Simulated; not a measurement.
# NbC (Fm-3m): how the settings move a single-point run

Question: which choices in the input matter for NbC (Fm-3m)?

Program: an electronic-structure code. Level of theory: reference: DFT PBE, scalar-relativistic, plane waves, PAW. These are calculated values, not measurements.

1 further run of the same task is left out (it didn't finish). Runs told in other sessions of the task aren't counted.

**1. The structure to begin with**

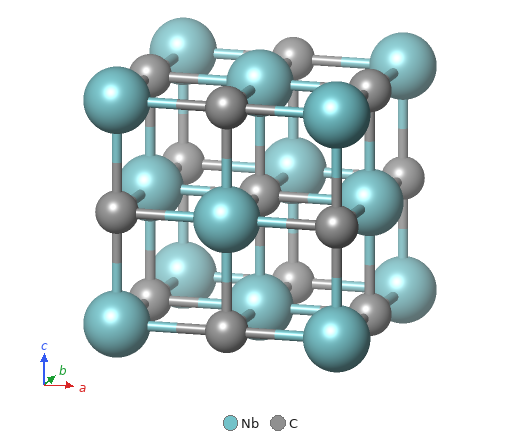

Start, viewed slightly off an axis; niobium teal, carbon grey. Atoms on the faces are drawn again on the opposite ones. The cell drawn here is the conventional one.

As a file:

```xyz
2
Lattice="0.0000 2.2000 2.2000 2.2000 0.0000 2.2000 2.2000 2.2000 0.0000" Properties=species:S:1:pos:R:3 pbc="T T T"
Nb    0.0000    0.0000    0.0000
C     2.2000    2.2000    2.2000
```

**2. The reference run**

input.yaml

```yaml
crystal:
  lattice:
    - [0.0, 2.2, 2.2]
    - [2.2, 0.0, 2.2]
    - [2.2, 2.2, 0.0]
  atoms:
    - { symbol: Nb, position: [0.0, 0.0, 0.0] }
    - { symbol: C, position: [0.5, 0.5, 0.5] }
basis:
  ecutwfc: 420
  ecutrho_ratio: 4
kpoints:
  mp_grid: { grid: [10, 10, 10] }
hamiltonian:
  xc: pbe
scf:
  occupations: { method: gaussian, width: 0.05 }
output:
  forces: true
  stress: true
  eigenvalues: true
```

On the command line:

```sh
> dft run input.yaml --threads 4 --pin off --max-ram 8192MiB --backend cpu --events-out ev --progress --plain --runs-dir out
```

Excerpt of the output:

```text
[...]
Basis set: ecut = 420 eV, 411 PW (Γ), exchange–correlation on 48×48×48 points (8 copies of the dense FFT grid, shifted against one another)
[...]
k-points: 47 of 1000
[...]
SCF iter   1: F=—  HF=-4804.255643 eV  |F-HF|=—  |Δ(HF+E_count)|=         —  Δρ=3.80e-3  dr2=3.60e-3  ethr=1.77e-3  ⟨swp⟩=5.1  Hψ=3211  notcnv=0
preconditioner: auto → none  [insulator: Δε(μ)=0.308 eV  Ē_g=9.796 eV  σ=0.050 eV  W_gap=0.88  n_scr=8 (ndim 8)  ℏωp=24.1 eV  f_vac=0.000  D(μ)=0.58/eV (n_scr^D=0)  ε∞_Penn≈7.1]
SCF iter   2: F=—  HF=-4804.254911 eV  |F-HF|=—  |Δ(HF+E_count)|=   7.32e-4  Δρ=1.73e-3  dr2=7.00e-4  ethr=2.12e-5  ⟨swp⟩=1.4  Hψ=1041  notcnv=0
[...]
SCF iter   5: F=-4804.254811 eV  HF=-4804.254811 eV  |F-HF|=1.52e-9  |Δ(HF+E_count)|=   3.82e-8  Δρ=7.78e-6  dr2=5.62e-9  ethr=8.91e-10  ⟨swp⟩=3.0  Hψ=994  notcnv=0
SCF iter   6: F=-4804.254811 eV  HF=-4804.254811 eV  |F-HF|=1.78e-10  |Δ(HF+E_count)|=   3.40e-9  Δρ=1.35e-6  dr2=2.80e-10  ethr=3.31e-11  ⟨swp⟩=3.4  Hψ=2097  notcnv=0
[...]
SCF converged after 6 iterations
Free energy (F): -4804.254811 eV
[...]
E sigma→0 (E₀):  -4804.254460 eV
[...]
Fermi energy:    19.666848 eV
[...]
  P = ⅓ Tr σ = 19.3626 GPa (193.626 kbar)
[...]
```

Run time: 0.46 s. Hardware: 4 threads of Arm Neoverse V1, shared host; peak memory 0.28 GiB.

**3. Variant: scf.algorithm direct_min**

Changes to input.yaml since step 2:

```diff
@@ -17,2 +17,3 @@
   occupations: { method: gaussian, width: 0.05 }
+  algorithm: direct_min
 output:
@@ -20,2 +21,5 @@
   stress: true
-  eigenvalues: true
+  write_density: true
+  write_potential: true
+  elf: true
+  volumetric_format: npy
```

On the command line:

```sh
> dft run input.yaml --threads 4 --pin off --max-ram 8192MiB --backend cpu --events-out ev --progress --plain --runs-dir out
```

What it wrote:

```text
Warning: RAYON_NUM_THREADS=4 ignored (pool sized by the plan → 4); use --threads N
Engine: dft, aarch64-unknown-linux-gnu
Pseudopotentials: kind: paw
Pseudopotential: Nb, paw, valence charge 13, recommended cutoff 420 eV (normal), Nb.paw
Pseudopotential: C, paw, valence charge 4, recommended cutoff 420 eV (normal), C.paw
Functional definition: PBE
  parameter kappa = 0.804
  parameter beta = 0.06672455060314922
  exchange = pbe_x(kappa = kappa, mu = beta*pi^2/3)
  correlation = pbe_c(beta = beta)
Crystal: 2 atoms, lattice volume = 21.296 Å³
Basis set: ecut = 420 eV, 411 PW (Γ), exchange–correlation on 48×48×48 points (8 copies of the dense FFT grid, shifted against one another)
Bands: 13, of which v1, the nominal top of the filled ones, is band 9 counted from 1 (8 counted from 0)
Symmetry: 48 space group operations
Space group: Fm-3m (ITA 225), of the structure as read, at distance tolerance 2.8e-5 Å
k-points: 47 of 1000
Non-local potential: Nb, projectors of the file, l = 0: 3, l = 1: 2, l = 2: 2, l = 3: 1
Non-local potential: C, projectors of the file, l = 0: 2, l = 1: 2, l = 2: 1
PAW form: soft (Blöchl's): semilocal exchange-correlation on the pseudo side does not see the compensation charge
PAW one-centre angular grid: Nb, 590 points (default); XC on 64 Gauss nodes
PAW one-centre angular grid: C, 110 points (default); XC on 64 Gauss nodes
Initial density: superposition of atomic densities (neutral atoms: chi_scale 0, normalization atom), corrected by the library's trained network
Initial wavefunctions: pseudopotential atomic-orbital guess
Functional: x = pbe(κ = 0.804, μ = 0.2195149727645171), c = pbe(β = 0.06672455060314922)
SCF iter   1: F=—  HF=-4804.255280 eV  |F-HF|=—  |Δ(HF+E_count)|=         —  Δρ=3.87e-3  dr2=3.76e-3  ethr=1.77e-3  ⟨swp⟩=5.2  Hψ=2395  notcnv=0
preconditioner: auto → none  [insulator: Δε(μ)=0.308 eV  Ē_g=9.797 eV  σ=0.050 eV  W_gap=0.88  n_scr=8 (ndim 8)  ℏωp=24.1 eV  f_vac=0.000  D(μ)=0.58/eV (n_scr^D=0)  ε∞_Penn≈7.1]
iter 2 solved again at ethr=2.02e-6 eV; its pass at ethr=2.21e-5 eV (dr2=3.43e-4 eV) is discarded
SCF iter   2: F=—  HF=-4804.254896 eV  |F-HF|=—  |Δ(HF+E_count)|=   3.84e-4  Δρ=1.22e-3  dr2=3.45e-4  ethr=2.02e-6  ⟨swp⟩=2.0  Hψ=2424  notcnv=0
SCF iter   3: F=—  HF=-4804.254812 eV  |F-HF|=—  |Δ(HF+E_count)|=   8.41e-5  Δρ=8.43e-5  dr2=1.06e-6  ethr=2.02e-6  ⟨swp⟩=2.0  Hψ=1016  notcnv=0
SCF iter   4: F=-4804.254811 eV  HF=-4804.254811 eV  |F-HF|=2.52e-9  |Δ(HF+E_count)|=   1.74e-7  Δρ=6.36e-6  dr2=5.27e-9  ethr=6.24e-9  ⟨swp⟩=3.0  Hψ=1200  notcnv=0
the search or the solves at the SCF's close seem to have found levels that the self-consistency loop had missed (the run counts 1). By its estimate they hold under 1e-12 electrons; where the run keeps them, the occupations were computed again with them
SCF 1 converged in 4 iterations: F = -4804.254811 eV  dr2 = 5.27e-9
  Residual-converged pass: ⟨swp⟩=6.0  Hψ=2482  notcnv=0  max |occ|·‖R‖ = 9.8e-9 eV (tolerance 1.0e-8 eV)  dr2=5.04e-9  dr2_onsite=1.56e-10  max |Δocc| = 2.3e-11
SCF converged after 4 iterations
Stability not checked: this state was not tested for a lower state beside it, because a direct minimisation reached the state, and no test of it is asked (direct_minimisation; see scf.lower_state_search)
Free energy (F): -4804.254811 eV
Harris-Foulkes:  -4804.254811 eV  (|F-HF|=2.52e-9)
Internal energy: -4804.254108 eV  (E = F + TS)
E sigma→0 (E₀):  -4804.254460 eV
Entropy (-TS):   -0.000703 eV (-0.352 meV/atom)
Fermi energy:    19.666808 eV
--- Per-component energies (eV) ---
  E_band       = -16.681634
  E_kinetic    = 488.800098
  E_local      = -671.044213  (includes V_loc(G=0)·N_el)
  E_nonlocal   = 144.099792
  E_hartree    = 205.395881
  E_xc         = -226.524610
  E_vxc        = -276.463374  (∫ρ·V_xc dr)
  E_paw        = -3171.604296  (= ΣΔE_a)
  E_vpaw       = -112.864673  (= ΣTr[D̂ρ^β])
  E_aug_tail   = 0.000019  (compensation charges beyond the density's cutoff)
  E_ewald      = -1573.376778
  E_smearing   = -0.000703  (= −TS)
  E_closure    = 0.000000  (closes the sum)
  Σ components = -4804.254811   (vs F -4804.254811, Δ=0.00e0)
--- Forces (eV/Å), atoms counted from 1 ---
  atom   1  Nb    -0.00000000     0.00000000    -0.00000000
  atom   2  C      0.00000000    -0.00000000    -0.00000000
  max |Σ_I F_I| component: 4.60e-30 eV/Å
--- Stress (GPa, compression-positive) ---
       19.362080      -0.000000      -0.000000
        0.000000      19.362080      -0.000000
       -0.000000      -0.000000      19.362080
  P = ⅓ Tr σ = 19.3621 GPa (193.621 kbar)
--- Band table (eV; the first three rows and the last of 47) ---
  k-point 0: bands = ["-35.8551", "-11.5376", "-11.5376", "-11.5376", "6.1227", "18.4047", "18.4047", "18.4047", "19.5363", "19.5363", "19.5363", "20.1945", "20.1945"]
  k-point 1: bands = ["-35.8426", "-11.6397", "-11.5468", "-11.5468", "6.3925", "17.3948", "17.7694", "17.7694", "18.9311", "18.9311", "20.0732", "21.9659", "21.9659"]
  k-point 2: bands = ["-35.8096", "-11.8994", "-11.5706", "-11.5706", "7.1366", "15.7788", "16.3735", "16.3735", "19.5649", "19.5649", "20.6769", "24.2421", "24.2421"]
  k-point 46: bands = ["-35.6778", "-12.2290", "-12.0646", "-11.8949", "8.1911", "15.2219", "15.2332", "15.4476", "20.6079", "22.1680", "23.2981", "24.9164", "26.0137"]
```

Run time: 0.83 s. Hardware: 4 threads of Arm Neoverse V1, shared host; peak memory 0.29 GiB.

Same state: the changed solver leaves the energy within 0.5 meV/atom.

**4. Changed: dispersion d3bjatm, occupations.width 0.15**

Changes to input.yaml since step 2:

```diff
@@ -15,4 +15,5 @@
   xc: pbe
+  dispersion: d3bjatm
 scf:
-  occupations: { method: gaussian, width: 0.05 }
+  occupations: { method: gaussian, width: 0.15 }
 output:
@@ -20,2 +21,5 @@
   stress: true
-  eigenvalues: true
+  write_density: true
+  write_potential: true
+  elf: true
+  volumetric_format: npy
```

On the command line:

```sh
> dft run input.yaml --threads 4 --pin off --max-ram 8192MiB --backend cpu --events-out ev --progress --plain --runs-dir out
```

What it wrote:

```text
Warning: RAYON_NUM_THREADS=4 ignored (pool sized by the plan → 4); use --threads N
Engine: dft, aarch64-unknown-linux-gnu
Pseudopotentials: kind: paw
Pseudopotential: Nb, paw, valence charge 13, recommended cutoff 420 eV (normal), Nb.paw
Pseudopotential: C, paw, valence charge 4, recommended cutoff 420 eV (normal), C.paw
Functional definition: PBE
  parameter kappa = 0.804
  parameter beta = 0.06672455060314922
  exchange = pbe_x(kappa = kappa, mu = beta*pi^2/3)
  correlation = pbe_c(beta = beta)
Crystal: 2 atoms, lattice volume = 21.296 Å³
Basis set: ecut = 420 eV, 411 PW (Γ), exchange–correlation on 48×48×48 points (8 copies of the dense FFT grid, shifted against one another)
Bands: 13, of which v1, the nominal top of the filled ones, is band 9 counted from 1 (8 counted from 0)
Symmetry: 48 space group operations
Space group: Fm-3m (ITA 225), of the structure as read, at distance tolerance 2.8e-5 Å
k-points: 47 of 1000
Non-local potential: Nb, projectors of the file, l = 0: 3, l = 1: 2, l = 2: 2, l = 3: 1
Non-local potential: C, projectors of the file, l = 0: 2, l = 1: 2, l = 2: 1
PAW form: soft (Blöchl's): semilocal exchange-correlation on the pseudo side does not see the compensation charge
PAW one-centre angular grid: Nb, 590 points (default); XC on 64 Gauss nodes
PAW one-centre angular grid: C, 110 points (default); XC on 64 Gauss nodes
Initial density: superposition of atomic densities (neutral atoms: chi_scale 0, normalization atom), corrected by the library's trained network
Initial wavefunctions: pseudopotential atomic-orbital guess
Functional: x = pbe(κ = 0.804, μ = 0.2195149727645171), c = pbe(β = 0.06672455060314922)
SCF iter   1: F=—  HF=-4805.184846 eV  |F-HF|=—  |Δ(HF+E_count)|=         —  Δρ=3.83e-3  dr2=3.66e-3  ethr=1.77e-3  ⟨swp⟩=5.1  Hψ=3104  notcnv=0
preconditioner: auto → none  [insulator: Δε(μ)=0.308 eV  Ē_g=9.796 eV  σ=0.150 eV  W_gap=0.85  n_scr=8 (ndim 8)  ℏωp=24.1 eV  f_vac=0.000  D(μ)=0.28/eV (n_scr^D=0)  ε∞_Penn≈7.1]
SCF iter   2: F=—  HF=-4805.184107 eV  |F-HF|=—  |Δ(HF+E_count)|=   7.40e-4  Δρ=1.74e-3  dr2=7.12e-4  ethr=2.16e-5  ⟨swp⟩=1.4  Hψ=1031  notcnv=0
SCF iter   3: F=—  HF=-4805.184010 eV  |F-HF|=—  |Δ(HF+E_count)|=   9.71e-5  Δρ=1.25e-4  dr2=1.69e-6  ethr=4.19e-6  ⟨swp⟩=2.2  Hψ=759  notcnv=0
SCF iter   4: F=—  HF=-4805.184008 eV  |F-HF|=—  |Δ(HF+E_count)|=   1.41e-6  Δρ=3.26e-5  dr2=1.48e-7  ethr=9.94e-9  ⟨swp⟩=2.0  Hψ=940  notcnv=0
iter 5 did not close the SCF: its close was put off for the readings that it lacked (scf_convergence_deferred on its scf_iter line)
SCF iter   5: F=-4805.184008 eV  HF=-4805.184008 eV  |F-HF|=1.41e-9  |Δ(HF+E_count)|=   3.43e-8  Δρ=7.72e-6  dr2=5.67e-9  ethr=8.68e-10  ⟨swp⟩=3.0  Hψ=1008  notcnv=0
SCF iter   6: F=-4805.184008 eV  HF=-4805.184008 eV  |F-HF|=1.52e-10  |Δ(HF+E_count)|=   3.25e-9  Δρ=1.28e-6  dr2=2.45e-10  ethr=3.34e-11  ⟨swp⟩=5.5  Hψ=3069  notcnv=0
SCF 1 converged in 6 iterations: F = -4805.184008 eV  dr2 = 2.45e-10
SCF converged after 6 iterations
Free energy (F): -4805.184008 eV
Harris-Foulkes:  -4805.184008 eV  (|F-HF|=1.52e-10)
Internal energy: -4805.180691 eV  (E = F + TS)
E sigma→0 (E₀):  -4805.182350 eV
Entropy (-TS):   -0.003317 eV (-1.658 meV/atom)
Fermi energy:    19.749354 eV
--- Per-component energies (eV) ---
  E_band       = -16.677381
  E_kinetic    = 488.800351
  E_local      = -671.047319  (includes V_loc(G=0)·N_el)
  E_nonlocal   = 144.101447
  E_hartree    = 205.398147
  E_xc         = -226.524310
  E_vxc        = -276.463020  (∫ρ·V_xc dr)
  E_paw        = -3171.604662  (= ΣΔE_a)
  E_vpaw       = -112.865229  (= ΣTr[D̂ρ^β])
  E_aug_tail   = 0.000019  (compensation charges beyond the density's cutoff)
  E_ewald      = -1573.376778
  E_disp       = -0.927585  (pairwise vdW)
  E_smearing   = -0.003317  (= −TS)
  E_closure    = 0.000000  (closes the sum)
  Σ components = -4805.184008   (vs F -4805.184008, Δ=0.00e0)
--- Forces (eV/Å), atoms counted from 1 ---
  atom   1  Nb    -0.00000000     0.00000000     0.00000000
  atom   2  C      0.00000000     0.00000000    -0.00000000
  max |Σ_I F_I| component: 5.65e-30 eV/Å
--- Stress (GPa, compression-positive) ---
       12.857377      -0.000000       0.000000
       -0.000000      12.857377      -0.000000
        0.000000       0.000000      12.857377
  P = ⅓ Tr σ = 12.8574 GPa (128.574 kbar)
--- Band table (eV; the first three rows and the last of 47) ---
  k-point 0: bands = ["-35.8546", "-11.5372", "-11.5372", "-11.5372", "6.1226", "18.4049", "18.4049", "18.4049", "19.5360", "19.5360", "19.5360", "20.1947", "20.1947"]
  k-point 1: bands = ["-35.8421", "-11.6393", "-11.5463", "-11.5463", "6.3924", "17.3949", "17.7694", "17.7694", "18.9312", "18.9312", "20.0731", "21.9659", "21.9659"]
  k-point 2: bands = ["-35.8091", "-11.8989", "-11.5702", "-11.5702", "7.1365", "15.7788", "16.3735", "16.3735", "19.5651", "19.5651", "20.6769", "24.2421", "24.2421"]
  k-point 46: bands = ["-35.6773", "-12.2286", "-12.0642", "-11.8945", "8.1910", "15.2219", "15.2331", "15.4476", "20.6079", "22.1681", "23.2984", "24.9166", "26.0139"]
```

Wall time 0.66 s (4 threads of Arm Neoverse V1, shared host); peak memory 0.28 GiB.

The energy moves by -463.9 meV/atom, nearly all of it the dispersion term itself (-463.8 meV/atom); that offset belongs to the model and is no gain or loss of stability; the pressure goes from 19.4 to 12.9 GPa.

**5. Changing settings: scf.algorithm density_mixing**

Changes to input.yaml since step 2:

```diff
@@ -17,2 +17,3 @@
   occupations: { method: gaussian, width: 0.05 }
+  algorithm: density_mixing
 output:
@@ -20,2 +21,5 @@
   stress: true
-  eigenvalues: true
+  write_density: true
+  write_potential: true
+  elf: true
+  volumetric_format: npy
```

On the command line:

```sh
> dft run input.yaml --threads 4 --pin off --max-ram 8192MiB --backend cpu --events-out ev --progress --plain --runs-dir out
```

What it wrote:

```text
Warning: RAYON_NUM_THREADS=4 ignored (pool sized by the plan → 4); use --threads N
Engine: dft, aarch64-unknown-linux-gnu
Pseudopotentials: kind: paw
Pseudopotential: Nb, paw, valence charge 13, recommended cutoff 420 eV (normal), Nb.paw
Pseudopotential: C, paw, valence charge 4, recommended cutoff 420 eV (normal), C.paw
Functional definition: PBE
  parameter kappa = 0.804
  parameter beta = 0.06672455060314922
  exchange = pbe_x(kappa = kappa, mu = beta*pi^2/3)
  correlation = pbe_c(beta = beta)
Crystal: 2 atoms, lattice volume = 21.296 Å³
Basis set: ecut = 420 eV, 411 PW (Γ), exchange–correlation on 48×48×48 points (8 copies of the dense FFT grid, shifted against one another)
Bands: 13, of which v1, the nominal top of the filled ones, is band 9 counted from 1 (8 counted from 0)
Symmetry: 48 space group operations
Space group: Fm-3m (ITA 225), of the structure as read, at distance tolerance 2.8e-5 Å
k-points: 47 of 1000
Non-local potential: Nb, projectors of the file, l = 0: 3, l = 1: 2, l = 2: 2, l = 3: 1
Non-local potential: C, projectors of the file, l = 0: 2, l = 1: 2, l = 2: 1
PAW form: soft (Blöchl's): semilocal exchange-correlation on the pseudo side does not see the compensation charge
PAW one-centre angular grid: Nb, 590 points (default); XC on 64 Gauss nodes
PAW one-centre angular grid: C, 110 points (default); XC on 64 Gauss nodes
Initial density: superposition of atomic densities (neutral atoms: chi_scale 0, normalization atom), corrected by the library's trained network
Initial wavefunctions: pseudopotential atomic-orbital guess
Functional: x = pbe(κ = 0.804, μ = 0.2195149727645171), c = pbe(β = 0.06672455060314922)
SCF iter   1: F=—  HF=-4804.255643 eV  |F-HF|=—  |Δ(HF+E_count)|=         —  Δρ=3.80e-3  dr2=3.60e-3  ethr=1.77e-3  ⟨swp⟩=5.1  Hψ=3211  notcnv=0
preconditioner: auto → none  [insulator: Δε(μ)=0.308 eV  Ē_g=9.796 eV  σ=0.050 eV  W_gap=0.88  n_scr=8 (ndim 8)  ℏωp=24.1 eV  f_vac=0.000  D(μ)=0.58/eV (n_scr^D=0)  ε∞_Penn≈7.1]
SCF iter   2: F=—  HF=-4804.254911 eV  |F-HF|=—  |Δ(HF+E_count)|=   7.32e-4  Δρ=1.73e-3  dr2=7.00e-4  ethr=2.12e-5  ⟨swp⟩=1.4  Hψ=1041  notcnv=0
SCF iter   3: F=—  HF=-4804.254813 eV  |F-HF|=—  |Δ(HF+E_count)|=   9.87e-5  Δρ=1.24e-4  dr2=1.78e-6  ethr=4.12e-6  ⟨swp⟩=2.2  Hψ=747  notcnv=0
SCF iter   4: F=—  HF=-4804.254811 eV  |F-HF|=—  |Δ(HF+E_count)|=   1.13e-6  Δρ=3.25e-5  dr2=1.51e-7  ethr=1.04e-8  ⟨swp⟩=2.1  Hψ=936  notcnv=0
iter 5 did not close the SCF: its close was put off for the readings that it lacked (scf_convergence_deferred on its scf_iter line)
SCF iter   5: F=-4804.254811 eV  HF=-4804.254811 eV  |F-HF|=1.52e-9  |Δ(HF+E_count)|=   3.82e-8  Δρ=7.78e-6  dr2=5.62e-9  ethr=8.91e-10  ⟨swp⟩=3.0  Hψ=994  notcnv=0
SCF iter   6: F=-4804.254811 eV  HF=-4804.254811 eV  |F-HF|=1.79e-10  |Δ(HF+E_count)|=   3.40e-9  Δρ=1.35e-6  dr2=2.81e-10  ethr=3.31e-11  ⟨swp⟩=6.2  Hψ=3190  notcnv=0
SCF 1 converged in 6 iterations: F = -4804.254811 eV  dr2 = 2.81e-10
SCF converged after 6 iterations
Free energy (F): -4804.254811 eV
Harris-Foulkes:  -4804.254811 eV  (|F-HF|=1.79e-10)
Internal energy: -4804.254108 eV  (E = F + TS)
E sigma→0 (E₀):  -4804.254460 eV
Entropy (-TS):   -0.000703 eV (-0.352 meV/atom)
Fermi energy:    19.666848 eV
--- Per-component energies (eV) ---
  E_band       = -16.681020
  E_kinetic    = 488.799299
  E_local      = -671.042957  (includes V_loc(G=0)·N_el)
  E_nonlocal   = 144.099480
  E_hartree    = 205.395406
  E_xc         = -226.524469
  E_vxc        = -276.463209  (∫ρ·V_xc dr)
  E_paw        = -3171.604107  (= ΣΔE_a)
  E_vpaw       = -112.864556  (= ΣTr[D̂ρ^β])
  E_aug_tail   = 0.000019  (compensation charges beyond the density's cutoff)
  E_ewald      = -1573.376778
  E_smearing   = -0.000703  (= −TS)
  E_closure    = 0.000000  (closes the sum)
  Σ components = -4804.254811   (vs F -4804.254811, Δ=0.00e0)
--- Forces (eV/Å), atoms counted from 1 ---
  atom   1  Nb    -0.00000000    -0.00000000    -0.00000000
  atom   2  C      0.00000000    -0.00000000     0.00000000
  max |Σ_I F_I| component: 5.92e-30 eV/Å
--- Stress (GPa, compression-positive) ---
       19.362593      -0.000000       0.000000
       -0.000000      19.362593      -0.000000
        0.000000      -0.000000      19.362593
  P = ⅓ Tr σ = 19.3626 GPa (193.626 kbar)
--- Band table (eV; the first three rows and the last of 47) ---
  k-point 0: bands = ["-35.8551", "-11.5376", "-11.5376", "-11.5376", "6.1227", "18.4047", "18.4047", "18.4047", "19.5364", "19.5364", "19.5364", "20.1945", "20.1945"]
  k-point 1: bands = ["-35.8426", "-11.6397", "-11.5468", "-11.5468", "6.3925", "17.3949", "17.7695", "17.7695", "18.9311", "18.9311", "20.0732", "21.9659", "21.9659"]
  k-point 2: bands = ["-35.8096", "-11.8993", "-11.5706", "-11.5706", "7.1367", "15.7788", "16.3736", "16.3736", "19.5649", "19.5649", "20.6769", "24.2421", "24.2421"]
  k-point 46: bands = ["-35.6778", "-12.2290", "-12.0646", "-11.8949", "8.1912", "15.2219", "15.2333", "15.4476", "20.6080", "22.1681", "23.2981", "24.9165", "26.0137"]
```

It took 0.56 s on 4 threads of Arm Neoverse V1, shared host; peak memory 0.29 GiB.

Energy and cycle count are those of the reference, so the change (solver) left the result and the number of cycles as they were.

**6. Comparison**

| run | ending | energy change | pressure (GPa) | gap (eV) | force (eV/Å) | cycles | time |
| --- | --- | --- | --- | --- | --- | --- | --- |
| reference | converged | 0 | 19.4 | 0.00 | 0.00 | 6 | 0.46 s |
| 1: scf.algorithm direct_min | converged | 0.0 meV/atom | 19.4 | 0.00 | 0.00 | 4 | 0.83 s |
| 2: dispersion d3bjatm, occupations.width 0.15 | converged | -463.9 meV/atom (σ→0) (dispersion and other settings together) | 12.9 | 0.00 | 0.00 | 6 | 0.66 s |
| 3: scf.algorithm density_mixing | converged | 0.0 meV/atom | 19.4 | 0.00 | 0.00 | 6 | 0.56 s |

Times don't compare one to one where runs were asked for different outputs or read a saved state (see the inputs); cycles may leave out searches for a lower state.

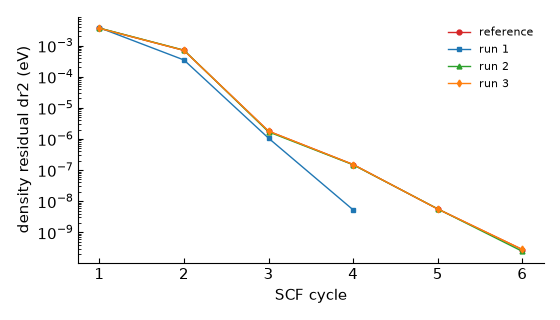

Residual by cycle in the longest SCF loop of each run; runs are numbered as in the table.

What this shows: Of the converged runs whose energies compare with the reference's, none moves it noticeably. The pressure spans 12.9 to 19.4 GPa over the reference and the converged variants. The structure is not at rest: the sound run finds 19 GPa, so these are no properties of the relaxed crystal. 
